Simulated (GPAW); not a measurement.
## S K ELNES/XANES of HfS2 (P-3m1) from DFT

Aim: the near-edge shape at the S K edge of HfS2 (P-3m1), and what the core hole does to it.

Method: X-ray absorption from dipole matrix elements to empty bands, plane-wave PAW LDA, without spin-orbit coupling, in GPAW 26.7.0.

## Step 1: Starting point

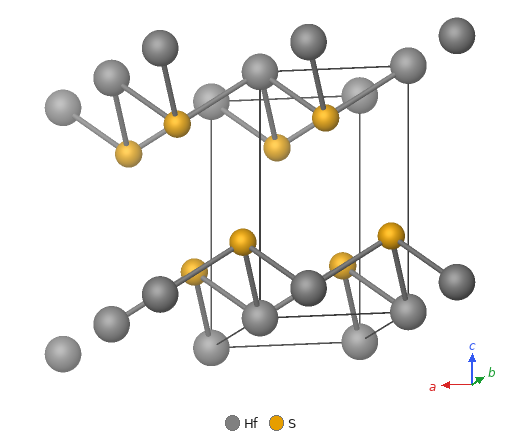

The starting structure, seen from a free direction (hafnium grey, sulfur orange). 2×2×1 cells are drawn. Bonds to atoms that aren't drawn are left out. Some periodic images of atoms are drawn too.

## Step 2: The field without a hole

The ground state comes first: it tells whether the system has a gap, which decides how the excited electron is treated.

File scf.py:

```python
import numpy as np
from ase import Atoms
from ase.parallel import parprint, paropen
from gpaw import GPAW, PW, FermiDirac, Mixer, MixerDif, setup_paths
from gpaw.test import gen
setup_paths.insert(0, '.')
gen('S', name='nch1s', xcname='LDA', corehole=(1, 0, 0), write_xml=True)
from gpaw.mpi import world
world.barrier()

atoms = Atoms('HfS2',
    cell=[[3.63966418, 0, 0],
     [-1.81983209, 3.15204164, 0],
     [0, 0, 6.05556247]],
    scaled_positions=[[0, 0, 0],
     [0.33333333, 0.66666667, 0.23604795],
     [0.66666667, 0.33333333, 0.76395205]],
    pbc=True)
atoms.calc = calc = GPAW(legacy_gpaw=True, mode=PW(430, force_complex_dtype=True), xc='LDA', setups={1: 'nch1s'},
    kpts={'size': (8, 8, 4), 'gamma': True}, occupations=FermiDirac(0.05),
    charge=0, mixer=Mixer(0.1, 5, 50), maxiter=150,
    convergence={'density': 0.0001, 'eigenstates': 1e-6}, txt='scf.txt')
energy = atoms.get_potential_energy() + calc.get_reference_energy()
ef = calc.get_fermi_level()
out = dict(energy=energy, fermi=ef, forces=atoms.get_forces().tolist())
parprint(f'all-electron energy {energy:.4f} eV, Fermi level {ef:.4f} eV')
ev = np.array([[calc.get_eigenvalues(k, s) for k in range(len(calc.get_ibz_k_points()))] for s in range(calc.get_number_of_spins())])
out['homo'], out['lumo'], out['counts'] = ev[ev < ef].max(), ev[ev > ef].min(), sorted(set((ev < ef).sum((0, 2)).tolist()))
out['filled'] = (ev[:, 0] < ef).sum(1).tolist()
import json
with paropen('out.json', 'w') as f:
    json.dump(out, f)
```

The run is started by

```
$ OMP_NUM_THREADS=1 mpirun -n 4 gpaw python scf.py
```

Numbers of over 12 decimals in the logs are rounded to 6 here.

The log of the run:

```text
Input parameters:
  convergence: {density: 0.0001,
                eigenstates: 1e-06}
  kpts: {gamma: True,
         size: (8, 8, 4)}
  maxiter: 150
  mixer: {backend: pulay,
          beta: 0.1,
          method: separate,
          nmaxold: 5,
          weight: 50}
  mode: {ecut: 430.0,
         force_complex_dtype: True,
         name: pw}
  occupations: {fixmagmom: False,
                name: fermi-dirac,
                width: 0.05}
  setups: {1: nch1s}

Initialize ...

[... PAW data sets ...]

Reference energy: -431290.496375  # eV

Spin-paired calculation

[... convergence settings ...]
Symmetries present (total): 6
  [... symmetry matrices ...]

256 k-points: 8 x 8 x 4 Monkhorst-Pack grid + [1/16,1/16,1/8]
35 k-points in the irreducible part of the Brillouin zone
       k-points in crystal coordinates                weights
   0:     0.00000000    0.00000000    0.00000000          1/256
   1:     0.00000000    0.00000000    0.25000000          2/256
   2:     0.00000000    0.00000000    0.50000000          1/256
   3:     0.12500000    0.00000000   -0.25000000          6/256
   4:     0.12500000    0.00000000    0.00000000          6/256
   5:     0.12500000    0.00000000    0.25000000          6/256
   6:     0.12500000    0.00000000    0.50000000          6/256
   7:     0.25000000   -0.12500000    0.00000000          6/256
   8:     0.25000000   -0.12500000    0.25000000         12/256
   9:     0.25000000   -0.12500000    0.50000000          6/256
          ...
  34:     0.50000000    0.50000000    0.50000000          3/256

Wave functions: Plane wave expansion
  Cutoff energy: 430.000 eV
  Number of coefficients (min, max): 1395, 1422
  Pulay-stress correction: 0.000000 eV/Ang^3 (de/decut=0.000000)
  Using FFTW library
  Wavefunction extrapolation:
    Improved wavefunction reuse through dual PAW basis

Occupation numbers: Fermi-Dirac:
  width: 0.0500  # eV

Eigensolver
   Davidson(niter=2)

Densities:
  Coarse grid: 18*18*30 grid
  Fine grid: 36*36*60 grid
  Total Charge: 0.000000

Density mixing:
  Method: separate
  Backend: pulay
  Linear mixing parameter: 0.1
  old densities: 5
  Width of damping distribution: 1.1
  Damping of long wavelength oscillations: 50

[... Hamiltonian set-up ...]
Number of atoms: 3
Number of atomic orbitals: 21
Number of bands in calculation: 19
Number of valence electrons: 24
Bands to converge: occupied

... initialized

Initializing position-dependent things.

Density initialized from atomic densities
Creating initial wave functions:
  19 bands from LCAO basis set

            S

        S

       Hf

Atomic positions and initial magnetic moments

Positions:
   0 Hf     0.000000    0.000000    0.000000    ( 0.0000,  0.0000,  0.0000)
   1 S     -0.000000    2.101361    1.429403    ( 0.0000,  0.0000,  0.0000)
   2 S      1.819832    1.050681    4.626159    ( 0.0000,  0.0000,  0.0000)

Unit cell:
           periodic     x           y           z      points  spacing
  1. axis:    yes    3.639664    0.000000    0.000000    18     0.1751
  2. axis:    yes   -1.819832    3.152042    0.000000    18     0.1751
  3. axis:    yes    0.000000    0.000000    6.055562    30     0.2019

  Lengths:   3.639664   3.639664   6.055562
  Angles:   90.000000  90.000000 120.000000

Effective grid spacing dv^(1/3) = 0.1926

iter:   1   -23.196460
iter:   2   -22.874610   -1.17  -1.07
iter:   3   -22.449008   -1.49  -1.15
iter:   4   -22.401691   -2.09  -1.39
iter:   5   -22.451109   -1.61  -1.54
iter:   6   -22.396043   -2.59  -1.76
iter:   7   -22.390352   -2.90  -2.22
iter:   8   -22.389243c  -3.56  -2.64
iter:   9   -22.390019c  -3.49  -2.84
iter:  10   -22.389006c  -3.95  -2.66
iter:  11   -22.389012c  -5.07  -3.67
iter:  12   -22.389027c  -5.60  -3.72
iter:  13   -22.389017c  -6.60c -3.56
iter:  14   -22.389011c  -5.85  -3.72
iter:  15   -22.389011c  -7.17c -4.16c

Converged after 15 iterations.

Dipole moment: (-0.000000, 0.000000, -0.000000) |e|*Ang

Energy contributions relative to reference atoms: (reference = -431290.496375)

Kinetic:        +15.960202
Potential:      -18.934235
External:        +0.000000
XC:             -19.057557
Entropy (-ST):   -0.000002
Local:           -0.357421
SIC:             +0.000000
--------------------------
Free energy:    -22.389012
Extrapolated:   -22.389011

Showing only first 2 kpts
 Kpt  Band  Eigenvalues  Occupancy
  0    10      4.55566    1.99997
  0    11      4.55566    1.99997
  0    12      6.44415    0.00000
  0    13      6.44417    0.00000

  1    10      4.50955    1.99999
  1    11      4.50955    1.99999
  1    12      6.42901    0.00000
  1    13      6.42904    0.00000

Fermi level: 5.11649

Gap: 1.033 eV
Transition (v -> c):
  (s=0, k=4, n=11, [0.12, 0.00, 0.00]) -> (s=0, k=34, n=12, [0.50, 0.50, 0.50])
Direct/indirect transitions are different
Direct gap: 1.792 eV
Transition at: (s=0, k=10, n=11, [0.25, 0.00, -0.25])

Forces in eV/Ang:
  0 Hf   -0.00000    0.00000   -0.00000
  1 S     0.00000    0.00000   -0.21511
  2 S    -0.00000    0.00000    0.21511
Scalar-relativistic atomic LDA calculation for S (Sulfur, Z=16)
Core hole in 1s state (1s occupation: 2.0)
450 radial gridpoints.
|------------------------------------------------|
|------------------------------------------------|
[... the atom generator's iteration count ...]

Energy contributions:
-------------------------
Kinetic:     +398.923399
XC:           -24.210329
Potential:   -772.509196
-------------------------
Total:       -397.796126

state      eigenvalue         ekin         rmax
-----------------------------------------------
1s^2.0 :   -88.078630   121.519046        0.063
2s^2.0 :    -7.745453    18.438857        0.389
2p^6.0 :    -5.751715    17.606302        0.325
3s^2.0 :    -0.634959     2.788351        1.406
3p^4.0 :    -0.261139     1.948270        1.598
-----------------------------------------------
(units: Bohr and Hartree)

Generating PAW setup
Kinetic energy of the core from tauc = 386.637961197899
Cutoffs:
rc(s)=1.840
rc(p)=1.850
rc(d)=1.700
rc(vbar)=1.720
rc(comp)=1.430
rc(nct)=1.850

Kinetic energy of the core states: 385.553617
Charge: 0.0
Core electrons: 10.0
Valence electrons: 6.0
Pseudo-core charge: 0.059824
Shape function alpha=4.890
Pseudo-electron charge 6.430847
state    eigenvalue         norm
--------------------------------
3s(2) :    -0.634959     1.191395
*s    :     0.365041
3p(4) :    -0.261139     0.997058
*p    :     0.738861
*d    :     0.000000
--------------------------------

Diagonalizing with gridspacing h=0.050

state   all-electron     PAW
-------------------------------
3s:      -0.634959    -0.635587
3p:      -0.261139    -0.261554
*d:                    0.043150
*f:                    0.074695
-------------------------------
all-electron energy -431312.8854 eV, Fermi level 5.1165 eV
```

The job ended after 7.5 s (4 MPI ranks of Intel Xeon Platinum 8375C at 2.90GHz (Ice Lake), shared host; peak memory 0.18 GiB; 29 s of CPU time).

The mesh shows a gap of 1.03 eV, so the hole is first treated in a charged cell, without the excited electron.

## Step 3: Spectrum without a core hole, S atom 2

Without a hole the spectrum is the empty density of states of the right symmetry on the absorber, weighted by matrix elements. It needs only the small cell and serves as the baseline. The data set with a hole of occupation 0 only carries the core orbital.

The absorber has 3 Hf at 2.54 Å (pyramidal, site symmetry 3m).

File xas.py:

```python
import numpy as np
from ase import Atoms
from ase.parallel import parprint, paropen
from gpaw import GPAW, PW, FermiDirac, Mixer, MixerDif, setup_paths
from gpaw.test import gen
setup_paths.insert(0, '.')
gen('S', name='nch1s', xcname='LDA', corehole=(1, 0, 0), write_xml=True)
from gpaw.mpi import world
world.barrier()

atoms = Atoms('HfS2',
    cell=[[3.63966418, 0, 0],
     [-1.81983209, 3.15204164, 0],
     [0, 0, 6.05556247]],
    scaled_positions=[[0, 0, 0],
     [0.33333333, 0.66666667, 0.23604795],
     [0.66666667, 0.33333333, 0.76395205]],
    pbc=True)
atoms.calc = calc = GPAW(legacy_gpaw=True, mode=PW(430, force_complex_dtype=True), xc='LDA', setups={1: 'nch1s'},
    kpts={'size': (8, 8, 4), 'gamma': True}, occupations=FermiDirac(0.02),
    charge=0, mixer=Mixer(0.1, 5, 50), maxiter=150,
    convergence={'density': 0.0001, 'eigenstates': 1e-6}, txt='scf.txt')
energy = atoms.get_potential_energy() + calc.get_reference_energy()
ef = calc.get_fermi_level()
out = dict(energy=energy, fermi=ef, forces=atoms.get_forces().tolist())
parprint(f'all-electron energy {energy:.4f} eV, Fermi level {ef:.4f} eV')
ev = np.array([[calc.get_eigenvalues(k, s) for k in range(len(calc.get_ibz_k_points()))] for s in range(calc.get_number_of_spins())])
out['homo'], out['lumo'], out['counts'] = ev[ev < ef].max(), ev[ev > ef].min(), sorted(set((ev < ef).sum((0, 2)).tolist()))
out['filled'] = (ev[:, 0] < ef).sum(1).tolist()

from ase.units import Ha
from gpaw.xas import dipole_matrix_elements
nb = int(calc.get_number_of_electrons() / 2) + 50
top, nb = nb, nb + 8 + nb // 12
nscf = calc.fixed_density(kpts={'size': (7, 7, 4), 'gamma': True}, nbands=nb,
    convergence={'bands': top, 'eigenstates': 5e-3}, maxiter=60, txt='nscf.txt')
cell = atoms.cell.array
ops = [cell.T @ U.T @ np.linalg.inv(cell.T) for U in nscf.wfs.kd.symmetry.op_scc]
filled = [12]  # bands filled in the ground state, by spin
E = np.arange(-25, 34, 0.1)
fwhm = np.interp(E, [4, 25], [0.9, 3.5])
Y, X, zero, highest = 0, 0, 1e9, 1e9
for spin in range(nscf.get_number_of_spins()):
    wfs = nscf.wfs
    mine = wfs.bd.get_slice()  # this rank's bands
    A = dipole_matrix_elements(wfs.setups[1])
    eps = np.zeros((wfs.kd.nibzkpts, nb))
    d = np.zeros((3, A.shape[1], wfs.kd.nibzkpts, nb), complex)
    for kpt in wfs.kpt_u:
        if kpt.s == spin and 1 in kpt.P_ani:
            eps[kpt.k, mine] = kpt.eps_n * Ha
            d[:, :, kpt.k, mine] = (kpt.weight * wfs.nspins / 2) ** 0.5 * np.inner(A, kpt.P_ani[1])
    world.sum(eps)
    world.sum(d)
    T = np.einsum('amkn,bmkn->abkn', d, d.conj()).real
    T = sum(np.einsum('ai,ijkn,bj->abkn', R, T, R) for R in ops) / len(ops)
    empty = np.ones_like(eps, bool) & (np.arange(nb) >= filled[spin])
    zero, highest = min(zero, eps[empty].min()), min(highest, eps[:, top - 1].min())
    lines = [(eps, T, empty)] if spin == 0 else lines + [(eps, T, empty)]
for eps, T, empty in lines:
    f = np.einsum('aakn->akn', T).reshape(3, -1)
    x = eps.ravel() - zero
    w = np.interp(x, E, fwhm) / 2.35482
    g = np.exp(-0.5 * ((E[:, None] - x) / w) ** 2) / (w * (2 * np.pi) ** 0.5)
    Y = Y + (f * empty.ravel()) @ g.T
    X = X + (f * ~empty.ravel()) @ g.T
out.update(E=E.round(2).tolist(), xas=Y.tolist(), xes=X.tolist(), zero=zero, valid=highest - zero, nk=len(eps), nb=nb)
for i in range(0, len(E), 10):
    parprint(f'{E[i]:7.2f}', *(f'{v:10.3e}' for v in Y[:, i]))
import json
with paropen('out.json', 'w') as f:
    json.dump(out, f)
```

The run is started by

```
$ OMP_NUM_THREADS=1 mpirun -n 4 gpaw python xas.py
```

The log of the run:

```text
Input parameters:
  convergence: {density: 0.0001,
                eigenstates: 1e-06}
  kpts: {gamma: True,
         size: (8, 8, 4)}
  maxiter: 150
  mixer: {backend: pulay,
          beta: 0.1,
          method: separate,
          nmaxold: 5,
          weight: 50}
  mode: {ecut: 430.0,
         force_complex_dtype: True,
         name: pw}
  occupations: {fixmagmom: False,
                name: fermi-dirac,
[...]
*p    :     0.738861
*d    :     0.000000
--------------------------------

Diagonalizing with gridspacing h=0.050

state   all-electron     PAW
-------------------------------
3s:      -0.634959    -0.635587
3p:      -0.261139    -0.261554
*d:                    0.043150
*f:                    0.074695
-------------------------------
all-electron energy -431312.8854 eV, Fermi level 5.1037 eV
[...]
32.00  3.286e-06  3.286e-06  3.244e-06
  33.00  3.732e-06  3.732e-06  3.535e-06
[key lines of the parts left out:]
Converged after 15 iterations.
Dipole moment: (-0.000000, 0.000000, -0.000000) |e|*Ang
Free energy:    -22.389012
Fermi level: 5.10367
```

The job ended after 13 s (4 MPI ranks; peak memory 0.22 GiB).

The S K spectrum, S atom 2, no core hole (energy from the lowest empty level; intensity scaled to a mean of 1 over the first 20 eV; polarised curves are means over the symmetry-equivalent atoms):

```csv
E (eV),isotropic,ε ⊥ c,ε ∥ c
-2.0,0.00,0.00,0.00
-0.5,0.05,0.01,0.12
1.0,0.80,0.68,1.03
2.5,1.03,0.93,1.24
4.0,0.96,1.23,0.44
5.5,0.98,0.94,1.07
7.0,1.32,1.33,1.31
8.5,1.36,1.33,1.44
10.0,1.59,1.67,1.43
11.5,1.08,1.10,1.03
13.0,0.69,0.72,0.65
14.5,0.78,0.81,0.72
16.0,0.89,0.88,0.90
17.5,0.92,0.86,1.06
19.0,0.90,0.88,0.94
20.5,0.85,0.87,0.79
22.0,0.78,0.78,0.78
23.5,0.70,0.68,0.76
25.0,0.67,0.67,0.68
26.5,0.72,0.73,0.70
28.0,0.74,0.74,0.74
29.5,0.77,0.75,0.80
31.0,0.91,0.90,0.94
```

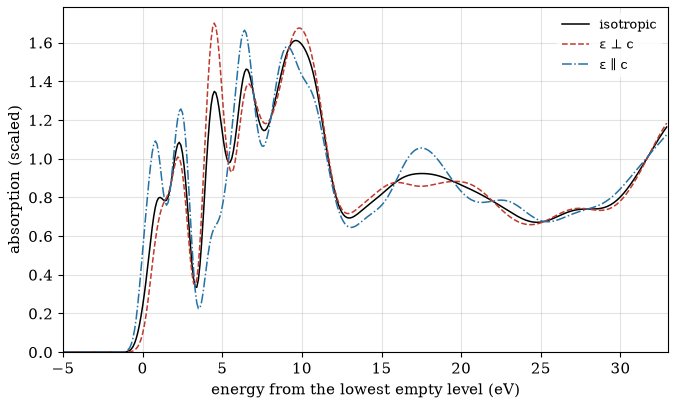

The S K edge, S atom 2, no core hole: main maxima at 4.5, 6.5 and 9.6 eV.

Main maxima below 24 eV (height): 2.3 eV (1.08), 4.5 eV (1.35), 6.5 eV (1.46), 9.6 eV (1.61) and 17.5 eV (0.92). A K edge sees empty p states; the first features are S p mixed into the empty d states of the Hf neighbours, and the broad ones above probably into the cations' higher empty bands.

The same matrix elements for filled bands give the S K emission of S atom 2 (ground-state approximation; energy from the lowest empty level, largest value 1):

```
E (eV)  emission
 -24.0      0.00
 -22.5      0.00
 -21.0      0.00
 -19.5      0.00
 -18.0      0.00
 -16.5      0.00
 -15.0      0.00
 -13.5      0.00
 -12.0      0.00
 -10.5      0.00
  -9.0      0.00
  -7.5      0.00
  -6.0      0.11
  -4.5      0.63
  -3.0      0.89
  -1.5      0.47
   0.0      0.00
   1.5      0.00
   3.0      0.00
```

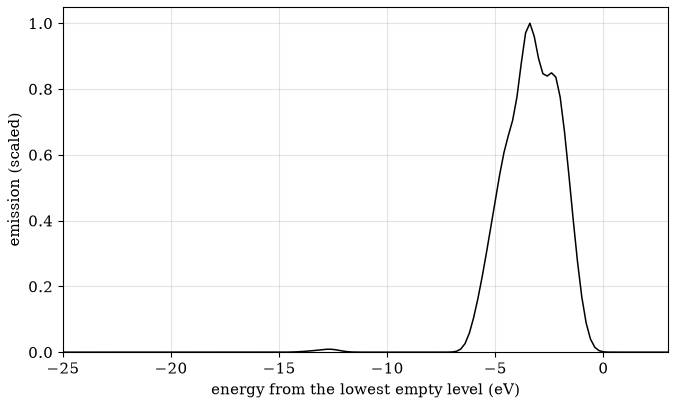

X-ray emission from the filled bands.

Emission maxima: -3.4 eV (1.00).

## Step 4: Reference energy of the supercell

The photon energy needs a difference of total energies, so the cell and mesh of the coming hole run are first run without a hole.

scf.py, as its differences from that of step 2:

```diff
@@ -10,12 +10,18 @@
 
-atoms = Atoms('HfS2',
-    cell=[[3.63966418, 0, 0],
-     [-1.81983209, 3.15204164, 0],
-     [0, 0, 6.05556247]],
+atoms = Atoms('Hf3S6',
+    cell=[[0, -6.30408328, 0],
+     [5.45949627, -3.15204164, 0],
+     [-1.81983209, 3.15204164, 6.05556247]],
     scaled_positions=[[0, 0, 0],
-     [0.33333333, 0.66666667, 0.23604795],
-     [0.66666667, 0.33333333, 0.76395205]],
+     [0.33333333, 0.33333333, 0],
+     [0.66666667, 0.66666667, 0],
+     [0.74534932, 0.07868265, 0.23604795],
+     [0.07868265, 0.41201598, 0.23604795],
+     [0.41201598, 0.74534932, 0.23604795],
+     [0.92131735, 0.58798402, 0.76395205],
+     [0.25465068, 0.92131735, 0.76395205],
+     [0.58798402, 0.25465068, 0.76395205]],
     pbc=True)
-atoms.calc = calc = GPAW(legacy_gpaw=True, mode=PW(430, force_complex_dtype=True), xc='LDA', setups={1: 'nch1s'},
-    kpts={'size': (8, 8, 4), 'gamma': True}, occupations=FermiDirac(0.05),
+atoms.calc = calc = GPAW(legacy_gpaw=True, mode=PW(430, force_complex_dtype=True), xc='LDA', setups={3: 'nch1s'},
+    kpts={'size': (4, 4, 4), 'gamma': True}, occupations=FermiDirac(0.02),
     charge=0, mixer=Mixer(0.1, 5, 50), maxiter=150,
```

The run is started by

```
$ OMP_NUM_THREADS=1 mpirun -n 4 gpaw python scf.py
```

The log of the run:

```text
Input parameters:
  convergence: {density: 0.0001,
                eigenstates: 1e-06}
  kpts: {gamma: True,
         size: (4, 4, 4)}
  maxiter: 150
  mixer: {backend: pulay,
          beta: 0.1,
          method: separate,
          nmaxold: 5,
          weight: 50}
  mode: {ecut: 430.0,
         force_complex_dtype: True,
         name: pw}
  occupations: {fixmagmom: False,
                name: fermi-dirac,
[...]
3s(2) :    -0.634959     1.191395
*s    :     0.365041
3p(4) :    -0.261139     0.997058
*p    :     0.738861
*d    :     0.000000
--------------------------------

Diagonalizing with gridspacing h=0.050

state   all-electron     PAW
-------------------------------
3s:      -0.634959    -0.635587
3p:      -0.261139    -0.261554
*d:                    0.043150
*f:                    0.074695
-------------------------------
all-electron energy -1293938.6615 eV, Fermi level 5.0896 eV
[key lines of the parts left out:]
Converged after 14 iterations.
Dipole moment: (0.000000, -0.000000, -0.000000) |e|*Ang
Free energy:    -67.172362
Fermi level: 5.08965
```

It took 30 s on 4 MPI ranks; peak memory 0.28 GiB; 2 min of CPU time.

Reference energy: -1293938.661 eV with the cores included.

(Continued in part 2 of 3.)

[Banner, clock and machine lines of the logs are left out without a mark of their own.]

[Logs are printed without paths, hosts, clocks, repeated set-up lines and the standing remarks that a program may print on its own settings, such as how far it seeks lower states.]

[Hosts, paths, dates, database ids (printed as entryN), source tags and the programs' standing remarks are cut or masked in the printed files.]

[Lists of maxima count a maximum above −3 eV only where it reaches 4 % of the highest in the window and stands out from its surroundings by 2 % of it (1.5 % where it reaches 55 %); shoulders and weaker maxima are passed over, and of the rest the first, up to two pre-edge ones and the few strongest are named.]
